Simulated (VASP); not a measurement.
# C on the N site in AlN, part 11 of 18

How easily does C on the N site form in AlN? The host is relaxed first, then a supercell is run with and without the defect. The start is a cell from a database of measured crystal structures.

VASP 6.6.1, plane waves and PAW; the level of theory is named at each step.

Still holding for the runs below: The k-mesh is coarse for exact exchange; levels may shift by about 0.1 eV on a finer one.

So far. Step 13 (Orbitals for perfect supercell, share of exact exchange): Energy at zero smearing: -532.81627 eV. Step 14 (Perfect supercell, share of exact exchange, functional …): Energy at zero smearing: -569.77181 eV.

The database entry behind the starting cell differs from later determinations by our own check (inner coordinate u about 0.002 short), so it need not match the best structure at ambient conditions.

### Step 15. Orbitals for defect, share of exact exchange

This step: PBE; plane waves and PAW (Al, C, N) (VASP 6.6.1).

System of this step: Al36CN35. The cell holds 72 atoms: 36 Al, 1 C and 35 N. Its edges and angles: a = 9.384 Å, b = 9.384 Å, c = 10.036 Å, α = 90.0°, β = 90.0°, γ = 120.0°. It derives from AlN. Nearest the centre at fractional (0.222, 0.111, 0.440): C37 at 0.02 Å, Al1 at 1.89 Å, Al25 at 1.90 Å, Al23 at 1.90 Å, Al19 at 1.90 Å, Al2 at 3.04 Å, N61 at 3.13 Å, N59 at 3.13 Å. The cell carries charge −1.

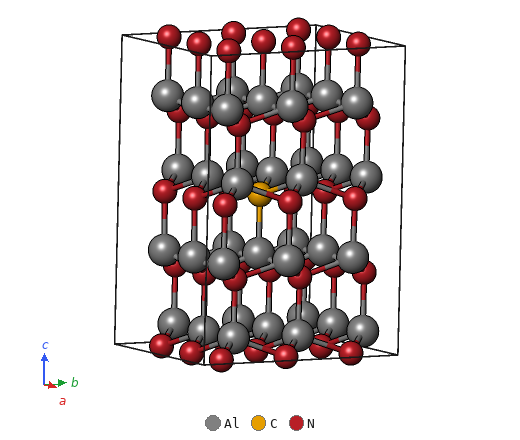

The cell of this step (aluminium grey, carbon orange, nitrogen red). Some periodic images of atoms are drawn too.

This cell carries charge -1, set by NELECT and balanced by a uniform background.

File INCAR:

```
SYSTEM = Al36CN35
PREC = Accurate
ENCUT = 400
EDIFF = 1E-05
NELM = 100
ISMEAR = 0
SIGMA = 0.05
LREAL = Auto
ALGO = Fast
GGA = PE
NELECT = 288
NBANDS = 194
LORBIT = 11
LWAVE = .TRUE.
LCHARG = .FALSE.
ISYM = 0
```

File POSCAR:

```
Al36CN35
1.0
    9.3838524717      0.0000000000      0.0000000000
   -4.6919262360      8.1266546259      0.0000000000
    0.0000000000      0.0000000000     10.0357198528
Al C N
36 1 35
Direct
    0.2220335453      0.1110704777      0.2516340190
    0.2220496197      0.1109649851      0.7433438660
    0.2212314499      0.4428269736      0.2504107220
    0.2220316185      0.4446598193      0.7500355673
    0.2214797932      0.7783666353      0.2503216188
    0.2223102169      0.7771494544      0.7499919769
    0.5548166044      0.1119639032      0.2503180227
    0.5558769109      0.1110195748      0.7499717466
    0.5549877093      0.4429270726      0.2503776175
    0.5561351101      0.4447460182      0.7500841755
    0.5556988987      0.7776423248      0.2508195440
    0.5556676267      0.7775238968      0.7489398973
    0.8901617745      0.1118833643      0.2502538564
    0.8882569759      0.1110007931      0.7499770069
    0.8889444936      0.4444001944      0.2499641488
    0.8889451057      0.4442907905      0.7498597107
    0.8905042082      0.7782830455      0.2502504448
    0.8886250513      0.7770138369      0.7498699225
    0.1111566328      0.2220922083      0.5004311780
    0.1111374665      0.2217564354      0.9975131441
    0.1112314162      0.5556471203      0.4997808198
    0.1113498191      0.5555213460      0.0002926596
    0.1114015447      0.8892594712      0.5003628761
    0.1113652401      0.8891623283      0.9974426020
    0.4440191520      0.2221214141      0.5004624469
    0.4437806638      0.2218415934      0.9975212273
    0.4437811247      0.5541491683      0.4989372919
    0.4444740945      0.5555038467      0.0004437193
    0.4439815962      0.8896822746      0.4987832309
    0.4446297070      0.8887046986      0.0003585878
    0.7778244683      0.2224045068      0.4997962693
    0.7775181660      0.2219630483      0.0003168948
    0.7778564423      0.5555222643      0.4997582465
    0.7776224002      0.5554926250      0.0003060595
    0.7794024453      0.8896777077      0.4987341465
    0.7777681434      0.8886636928      0.0002359834
    0.2221124165      0.1111756602      0.4427675080
    0.2220725133      0.1108896940      0.9368867195
    0.2215592792      0.4465423413      0.4406934480
    0.2229513257      0.4454830181      0.9403978516
    0.2217156383      0.7750362262      0.4405835105
    0.2230652614      0.7771686446      0.9403534104
    0.5584085400      0.1119929772      0.4405955292
    0.5558921278      0.1102962874      0.9403521759
    0.5583638044      0.4465351718      0.4406329136
    0.5560243320      0.4455056317      0.9404046191
    0.5556915579      0.7777566191      0.4410235159
    0.5556157400      0.7775719818      0.9402862614
    0.8867493009      0.1119717305      0.4405377284
    0.8874336777      0.1102433810      0.9403446959
    0.8890064681      0.4445304679      0.4406595274
    0.8888959932      0.4443763114      0.9405294511
    0.8869005461      0.7749292621      0.4405308012
    0.8877201492      0.7770354369      0.9402449622
    0.1100999186      0.2228550903      0.1865030065
    0.1089817671      0.2239949284      0.6934642377
    0.1110478650      0.5554580066      0.1903534295
    0.1108676135      0.5553270762      0.6908762259
    0.1104574083      0.8873341167      0.1865196081
    0.1093569557      0.8849040120      0.6933968765
    0.4458207767      0.2229695554      0.1865502882
    0.4482037911      0.2241015985      0.6935025561
    0.4443924527      0.5553922820      0.1909609549
    0.4444092851      0.5552767529      0.6903183421
    0.4446563830      0.8888722684      0.1908904610
    0.4445891469      0.8887339701      0.6902440986
    0.7776141937      0.2222353294      0.1903595658
    0.7777426747      0.2223798048      0.6908634023
    0.7777919663      0.5553559632      0.1903169215
    0.7779299582      0.5551582873      0.6908003715
    0.7778745169      0.8887838790      0.1907978967
    0.7779083891      0.8886568350      0.6901892406
```

File KPOINTS:

```
Automatic mesh
0
Gamma
1 1 1
0 0 0
```

PAW data sets: Al, C and N (PBE family, release 64).

Command:

```console
$ export OMP_NUM_THREADS=5
$ mpirun -np 1 vasp_gam
```

The program printed:

```text
[... set-up lines as in an earlier step ...]
 entering main loop
       N       E                     dE             d eps       ncg     rms          rms(c)
DAV:   1     0.175934592797E+04    0.17593E+04   -0.13149E+05   388   0.115E+03
DAV:   2    -0.422782519141E+03   -0.21821E+04   -0.20602E+04   502   0.282E+02
DAV:   3    -0.606239904207E+03   -0.18346E+03   -0.18201E+03   456   0.858E+01
DAV:   4    -0.609642650268E+03   -0.34027E+01   -0.33882E+01   464   0.130E+01
DAV:   5    -0.609702946147E+03   -0.60296E-01   -0.60237E-01   448   0.171E+00BRMIX: very serious problems
 the old and the new charge density differ
 old charge density:   287.00000 new  288.00000
    0.515E+01
RMM:   6    -0.520127803612E+03    0.89575E+02   -0.33540E+02   432   0.304E+01    0.178E+01
RMM:   7    -0.522222207291E+03   -0.20944E+01   -0.41852E+01   467   0.125E+01    0.128E+01
RMM:   8    -0.522064160950E+03    0.15805E+00   -0.28813E+00   443   0.413E+00    0.162E+00
RMM:   9    -0.522059298471E+03    0.48625E-02   -0.45345E-01   479   0.139E+00    0.130E+00
RMM:  10    -0.522062013405E+03   -0.27149E-02   -0.97867E-02   492   0.588E-01    0.113E+00
RMM:  11    -0.522062760050E+03   -0.74665E-03   -0.26553E-02   493   0.267E-01    0.133E+00
RMM:  12    -0.522078206276E+03   -0.15446E-01   -0.13480E-01   570   0.567E-01    0.637E-01
RMM:  13    -0.522074027944E+03    0.41783E-02   -0.17981E-02   469   0.238E-01    0.470E-01
RMM:  14    -0.522072030786E+03    0.19972E-02   -0.12816E-02   456   0.192E-01    0.333E-01
RMM:  15    -0.522071164928E+03    0.86586E-03   -0.79151E-04   480   0.563E-02    0.245E-01
RMM:  16    -0.522070422982E+03    0.74195E-03   -0.13737E-03   485   0.462E-02    0.173E-01
RMM:  17    -0.522070283197E+03    0.13978E-03   -0.22276E-04   475   0.244E-02    0.131E-01
RMM:  18    -0.522070035440E+03    0.24776E-03   -0.98472E-04   514   0.329E-02    0.362E-02
RMM:  19    -0.522070038967E+03   -0.35270E-05   -0.19583E-04   477   0.203E-02    0.229E-02
RMM:  20    -0.522070035974E+03    0.29925E-05   -0.11019E-05   291   0.750E-03
   1 F= -.52207004E+03 E0= -.52207004E+03  d E =-.171046E-16
 writing wavefunctions
```

Wall time 58 s (1 × NVIDIA H100 80GB HBM3, 81559 MiB with 1 MPI rank of AMD EPYC 7R13 (Zen 3), card shared with another run, shared host); peak memory 1.9 GiB.

Parts of OUTCAR (step 15):

```text
NELECT = 288

 E-fermi :   7.1342

 k-point     1 :       0.0000    0.0000    0.0000
  band No.  band energies     occupation
    ...
    140       5.7320      2.00000
    141       5.8638      2.00000
    142       6.6830      2.00000
    143       6.8340      2.00000
    144       6.8364      2.00000
    145      10.1172      0.00000
    146      10.9943      0.00000
    147      10.9952      0.00000
    148      11.7843      0.00000
    149      11.7861      0.00000
    ...

  Total        3.0491754      3.0473223     -7.3954839     -0.0138987      0.0036253     -0.0049941
  in kB        6.3833915      6.3795121    -15.4823069     -0.0290968      0.0075895     -0.0104550
  external PRESSURE =      -0.9064678 kB  Pullay stress =       0.0000000 kB

 POSITION                                       TOTAL-FORCE (eV/Angst)
 -----------------------------------------------------------------------------------
      1.56240      0.90263      2.52533         0.012277      0.002847     -0.038701
      1.56304      0.90177      7.45999         0.011751      0.005589     -0.086557
     -0.00171      3.59870      2.51305         0.009549      0.007097     -0.085517
     -0.00280      3.61360      7.52715         0.002709     -0.000139     -0.064708
     -1.57371      6.32552      2.51216         0.006756     -0.001949     -0.083761
     -1.56020      6.31563      7.52671        -0.015165     -0.000434     -0.064927
      4.68099      0.90989      2.51212         0.004719      0.001512     -0.076376
      4.69537      0.90222      7.52651         0.001585      0.018313     -0.060115
      3.12974      3.59952      2.51272        -0.003980     -0.005434     -0.079868
      3.13197      3.61430      7.52763         0.003092     -0.011891     -0.071048
      1.56596      6.31963      2.51715        -0.012454      0.003059     -0.071015
      1.56622      6.31867      7.51615        -0.008286      0.005292     -0.044853
      7.82820      0.90924      2.51148        -0.001083      0.002475     -0.077389
      7.81446      0.90207      7.52656         0.004890      0.011152     -0.064607
      6.25663      3.61149      2.50857        -0.006248     -0.004073     -0.064403
      6.25715      3.61060      7.52538        -0.007696      0.001037     -0.066716
      4.70471      6.32484      2.51144        -0.009427     -0.003838     -0.076512
      4.69303      6.31452      7.52548         0.000841      0.002396     -0.059519
      0.00104      1.80487      5.02219         0.030856     -0.015966     -0.083706
      0.00243      1.80214     10.01076         0.004387      0.006850     -0.075394
     -1.56328      4.51555      5.01566         0.002254     -0.002326     -0.061006
     -1.56157      4.51453      0.00294         0.001020      0.004431     -0.067237
     -3.12696      7.22670      5.02150         0.003890      0.024023     -0.085171
     -3.12685      7.22592     10.01005         0.003762      0.002995     -0.064081
[...]
-----------------------------------------------------------------------------------
    total drift:                               -0.002129      0.000144      0.007905

  FREE ENERGIE OF THE ION-ELECTRON SYSTEM (eV)
  ---------------------------------------------------
  free  energy   TOTEN  =      -522.0700359741 eV

  energy  without entropy=     -522.0700359741  energy(sigma->0) =     -522.07003597

[... 6 parts as in an earlier step ...]

[... 3 further parts left out ...]
```

Numbers from this step:

* electronic cycles: 20
* free energy (TOTEN): -522.0700 eV
* Fermi energy: 7.134 eV
* gap on the k-mesh: 3.281 eV
* least direct gap on the k-mesh: 3.281 eV

Force (size) by element, in eV/Å:

| element | atoms | mean | spread (r.m.s.) | least | largest |
| --- | --- | --- | --- | --- | --- |
| Al | 36 | 0.070 | 0.012 | 0.041 | 0.092 |
| C | 1 | 0.110 | 0.000 | 0.110 | 0.110 |
| N | 35 | 0.070 | 0.009 | 0.054 | 0.088 |

The atoms nearest the centre:

| atom | distance (Å) | force (eV/Å) |
| --- | --- | --- |
| C37 | 0.02 | 0.006, -0.005, 0.110 |
| Al1 | 1.89 | 0.012, 0.003, -0.039 |
| Al25 | 1.90 | -0.017, -0.020, -0.088 |
| Al23 | 1.90 | 0.004, 0.024, -0.085 |
| Al19 | 1.90 | 0.031, -0.016, -0.084 |
| Al2 | 3.04 | 0.012, 0.006, -0.087 |
| N61 | 3.13 | 0.015, 0.000, 0.057 |
| N59 | 3.13 | 0.000, -0.021, 0.052 |
| N55 | 3.13 | -0.007, 0.013, 0.061 |
| N62 | 3.13 | 0.006, -0.009, 0.063 |
| N60 | 3.14 | -0.006, -0.009, 0.066 |
| N56 | 3.14 | -0.007, 0.002, 0.067 |
| N43 | 3.15 | 0.026, 0.006, 0.066 |
| N53 | 3.15 | 0.000, -0.034, 0.063 |

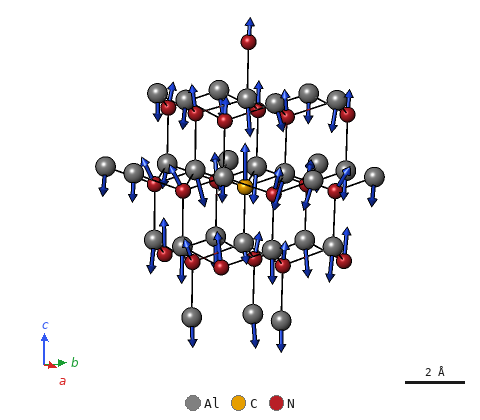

Force as arrows, the longest 0.110 eV/Å. Atoms within 5 Å of the centre.

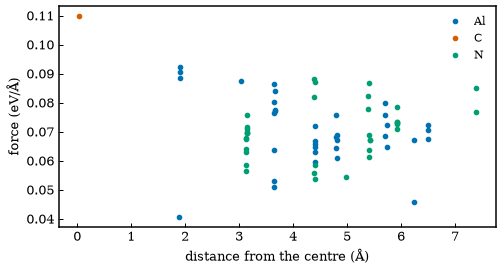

Force against distance from the centre.

Energy at zero smearing: -522.07004 eV.

### Step 16. Defect, share of exact exchange, functional HSE06, share of exact exchange 0.1

This step: HSE06; plane waves and PAW (Al, C, N) (VASP 6.6.1).

This cell carries charge -1, set by NELECT and balanced by a uniform background.

File INCAR:

```
SYSTEM = Al36CN35
PREC = Normal
ENCUT = 400
EDIFF = 1E-04
NELM = 100
ISMEAR = 0
SIGMA = 0.05
LREAL = Auto
ALGO = All
LHFCALC = .TRUE.
AEXX = 0.1
GGA = PE
HFSCREEN = 0.2
LASPH = .TRUE.
NELECT = 288
NBANDS = 194
PRECFOCK = Fast
LORBIT = 11
LWAVE = .FALSE.
LCHARG = .FALSE.
ISYM = 0
```

POSCAR is that of step 15.

KPOINTS is that of step 15.

The WAVECAR or CHGCAR of an earlier step is read.

The program printed:

```text
[banner, memory and clock lines left out]
running    1 mpi-ranks, on    1 nodes
 distrk:  each k-point on    1 cores,    1 groups
 distr:  one band on    1 cores,    1 groups
 Offloading initialized ...    1 GPUs detected
 POSCAR found type information on POSCAR AlC N
 POSCAR found :  3 types and      72 ions
 LDA part: xc-table for (Slater+PW92), standard interpolation
 found WAVECAR, reading the header
 POSCAR, INCAR and KPOINTS ok, starting setup
 FFT: planning ... GRIDC
 FFT: planning ... GRID_SOFT
 FFT: planning ... GRID
 reading WAVECAR
 the WAVECAR file was read successfully
 initial charge from wavefunction
 entering main loop
       N       E                     dE             d eps       ncg     rms           ort
SDA:   1    -0.558484743351E+03   -0.55848E+03    0.00000E+00   194   0.454E+00   0.000E+00
 gam= 0.000 g(H,U,f)=  0.415E+00 0.386E-01 0.878E-15 ort(H,U,f) = 0.000E+00 0.000E+00 0.000E+00
 gam= 0.000 trial= 0.400  step=  1.0986 mean=  0.4000
CGA:   2    -0.558734809060E+03   -0.25007E+00   -0.24915E+00   194   0.870E-01   0.285E-02
 gam= 0.192 g(H,U,f)=  0.741E-01 0.129E-01 0.362E-19 ort(H,U,f) =-0.179E-01 0.208E-01-0.814E-18
 gam= 0.192 trial= 0.470  step=  1.1021 mean=  0.4699
CGA:   3    -0.558783135324E+03   -0.48326E-01   -0.48240E-01   194   0.426E-01   0.321E-03
 gam= 0.489 g(H,U,f)=  0.415E-01 0.102E-02 0.312E-16 ort(H,U,f) = 0.258E-02-0.226E-02 0.131E-15
 gam= 0.489 trial= 0.533  step=  0.7431 mean=  0.5331
CGA:   4    -0.558798957441E+03   -0.15822E-01   -0.15869E-01   194   0.737E-02  -0.442E-03
 gam= 0.173 g(H,U,f)=  0.722E-02 0.151E-03 0.595E-17 ort(H,U,f) = 0.145E-03-0.587E-03 0.611E-17
 gam= 0.173 trial= 0.554  step=  0.8418 mean=  0.5541
CGA:   5    -0.558802020263E+03   -0.30628E-02   -0.30690E-02   194   0.159E-02  -0.432E-04
 gam= 0.216 g(H,U,f)=  0.138E-02 0.216E-03 0.126E-16 ort(H,U,f) =-0.361E-05-0.396E-04-0.214E-16
 gam= 0.216 trial= 0.583  step=  0.9761 mean=  0.5829
CGA:   6    -0.558802790673E+03   -0.77041E-03   -0.77362E-03   194   0.407E-03  -0.162E-04
 gam= 0.255 g(H,U,f)=  0.349E-03 0.585E-04 0.132E-19 ort(H,U,f) =-0.901E-04 0.738E-04 0.103E-19
 gam= 0.255 trial= 0.622  step=  0.8334 mean=  0.6222
CGA:   7    -0.558802958075E+03   -0.16740E-03   -0.16798E-03   194   0.110E-03  -0.540E-05
 gam= 0.270 g(H,U,f)=  0.103E-03 0.692E-05 0.576E-21 ort(H,U,f) =-0.144E-04 0.904E-05-0.961E-20
 gam= 0.270 trial= 0.643  step=  0.9040 mean=  0.6433
CGA:   8    -0.558803006934E+03   -0.48859E-04   -0.49074E-04   194   0.244E-04  -0.165E-05
 gam= 0.221 g(H,U,f)=  0.239E-04 0.463E-06 0.400E-21 ort(H,U,f) =-0.146E-05-0.189E-06 0.213E-20
 gam= 0.221 trial= 0.669  step=  0.8245 mean=  0.6694
 final diagonalization occupied
   1 F= -.55880301E+03 E0= -.55880301E+03  d E =-.142474E-17
```

Elapsed: 4.8 min, on 1 × NVIDIA H100 80GB HBM3, 81559 MiB with 1 MPI rank; peak memory 1.4 GiB.

OUTCAR, selected parts (step 16):

```text
NELECT = 288

  exchange ACFDT corr.  =        -0.00000000  see jH, gK, PRB 81, 115126

 E-fermi :   6.8069

 k-point     1 :       0.0000    0.0000    0.0000
  band No.  band energies     occupation
    ...
    140       5.3403      2.00000
    141       5.4997      2.00000
    142       6.3696      2.00000
    143       6.4957      2.00000
    144       6.4984      2.00000
    145      10.3068      0.00000
    146      11.1517      0.00000
    147      11.1526      0.00000
    148      11.9773      0.00000
    149      11.9791      0.00000
    ...

 POSITION                                       TOTAL-FORCE (eV/Angst)
 -----------------------------------------------------------------------------------
      1.56240      0.90263      2.52533         0.010812      0.001941     -0.051035
      1.56304      0.90177      7.45999         0.010844      0.005450     -0.078657
     -0.00171      3.59870      2.51305         0.010425      0.003799     -0.086666
     -0.00280      3.61360      7.52715         0.000396     -0.005239     -0.065876
     -1.57371      6.32552      2.51216         0.002026      0.000647     -0.084706
     -1.56020      6.31563      7.52671        -0.019362     -0.001052     -0.067401
      4.68099      0.90989      2.51212         0.002792      0.002422     -0.078147
      4.69537      0.90222      7.52651         0.000251      0.019332     -0.062049
      3.12974      3.59952      2.51272        -0.005339     -0.008277     -0.081093
      3.13197      3.61430      7.52763         0.003586     -0.015253     -0.072677
      1.56596      6.31963      2.51715        -0.010628      0.003136     -0.066423
      1.56622      6.31867      7.51615        -0.005008      0.003132     -0.056009
      7.82820      0.90924      2.51148         0.003591      0.003306     -0.077561
      7.81446      0.90207      7.52656         0.009076      0.013195     -0.067092
      6.25663      3.61149      2.50857        -0.007715     -0.003799     -0.063952
      6.25715      3.61060      7.52538        -0.007817      0.000174     -0.069324
      4.70471      6.32484      2.51144        -0.008982     -0.000670     -0.076997
      4.69303      6.31452      7.52548         0.005327      0.001609     -0.064626
      0.00104      1.80487      5.02219         0.023254     -0.013415     -0.081322
      0.00243      1.80214     10.01076         0.004012      0.007515     -0.066051
     -1.56328      4.51555      5.01566         0.006858      0.000695     -0.066475
     -1.56157      4.51453      0.00294         0.003472      0.004658     -0.066356
     -3.12696      7.22670      5.02150         0.002589      0.018828     -0.083485
     -3.12685      7.22592     10.01005         0.003114      0.003378     -0.054132
[...]
-----------------------------------------------------------------------------------
    total drift:                                0.006069     -0.010436      0.180224

  FREE ENERGIE OF THE ION-ELECTRON SYSTEM (eV)
  ---------------------------------------------------
  free  energy   TOTEN  =      -558.8030069344 eV

  energy  without entropy=     -558.8030069344  energy(sigma->0) =     -558.80300693

[... 7 parts as in an earlier step ...]

[... 3 further parts left out ...]
```

This step gave:

```yaml
electronic_cycles: 8
free_energy_toten: -558.8030 eV
fermi_energy: 6.807 eV
gap_on_the_k_mesh: 3.808 eV
least_direct_gap_on_the_k_mesh: 3.808 eV
```

Force (size) by element, in eV/Å:

| element | atoms | mean | spread (r.m.s.) | least | largest |
| --- | --- | --- | --- | --- | --- |
| Al | 36 | 0.071 | 0.010 | 0.052 | 0.088 |
| C | 1 | 0.114 | 0.000 | 0.114 | 0.114 |
| N | 35 | 0.071 | 0.008 | 0.057 | 0.087 |

The atoms nearest the centre:

| atom | distance (Å) | force (eV/Å) |
| --- | --- | --- |
| C37 | 0.02 | 0.005, -0.005, 0.114 |
| Al1 | 1.89 | 0.011, 0.002, -0.051 |
| Al25 | 1.90 | -0.011, -0.017, -0.086 |
| Al23 | 1.90 | 0.003, 0.019, -0.083 |
| Al19 | 1.90 | 0.023, -0.013, -0.081 |
| Al2 | 3.04 | 0.011, 0.005, -0.079 |
| N61 | 3.13 | 0.017, 0.002, 0.057 |
| N59 | 3.13 | -0.002, -0.026, 0.052 |
| N55 | 3.13 | -0.011, 0.014, 0.061 |
| N62 | 3.13 | 0.003, -0.010, 0.063 |
| N60 | 3.14 | -0.010, -0.009, 0.068 |
| N56 | 3.14 | -0.004, 0.000, 0.069 |
| N43 | 3.15 | 0.029, 0.009, 0.067 |
| N53 | 3.15 | -0.002, -0.035, 0.064 |

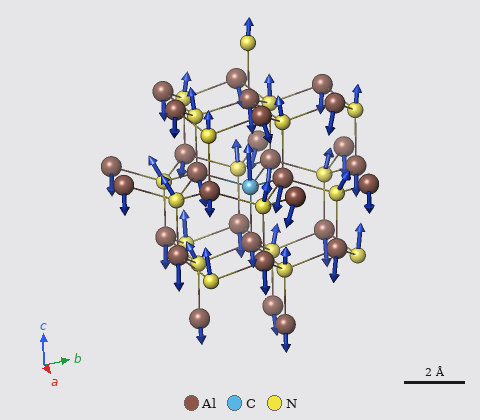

Force as arrows, the longest 0.114 eV/Å. Atoms within 5 Å of the centre.

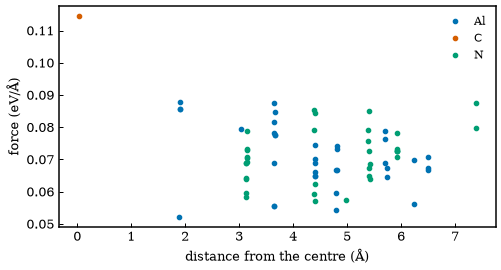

Force against distance from the centre.

Energy at zero smearing: -558.80301 eV.

(Continued in part 12 of 18.)

[Lines on the potential files, build, host, timing and source positions are cut from VASP's logs without a mark.]

[Logs are printed without paths, hosts, clocks, repeated set-up lines and the standing remarks that a program may print on its own settings, such as how far it seeks lower states.]

[Hosts, paths, dates, database ids (printed as entryN), source tags and the programs' standing remarks are cut or masked in the printed files.]

[Runs that stopped without an error message from VASP are left out.]

[In band tables of VASP the shares of atoms and orbitals are scaled to a sum of 1 inside the atoms' spheres.]
